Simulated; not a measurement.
# Neighbours in Cs₂ZnCl₄, shell by shell

Cs₂ZnCl₄, orthorhombic, space group Pnma (No. 62); a = 9.489 Å, b = 7.063 Å and c = 12.328 Å. This is the relaxed structure, by LDA.

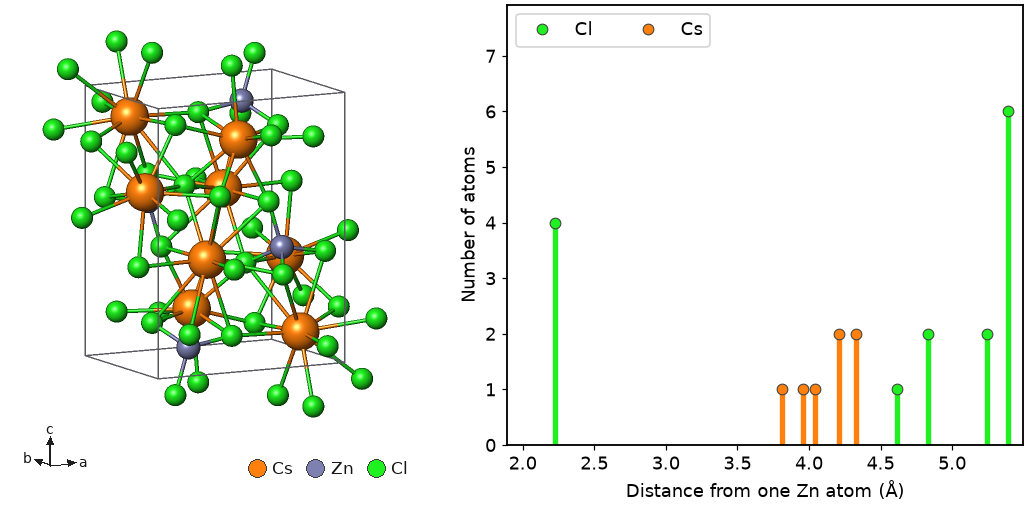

Counting outward from one Zn, the atoms come in shells: 4 Cl at 2.23 Å, 1 Cs at 3.81 Å, 1 Cs at 3.96 Å and 1 Cs at 4.04 Å. These are the distances at which a pair distribution function of the crystal peaks.

```
distance (Å)  element  atoms
       2.226       Cl      4
       3.811       Cs      1
       3.960       Cs      1
       4.043       Cs      1
       4.210       Cs      2
       4.328       Cs      2
       4.617       Cl      1
       4.831       Cl      2
       5.243       Cl      2
       5.389       Cl      6
```

Run time: 3.1 min on 4 threads of Arm Neoverse V2, shared host (cell relaxation, LDA, Cs2ZnCl4, 28 atoms, k-mesh 3×4×2, cutoff 420 eV).
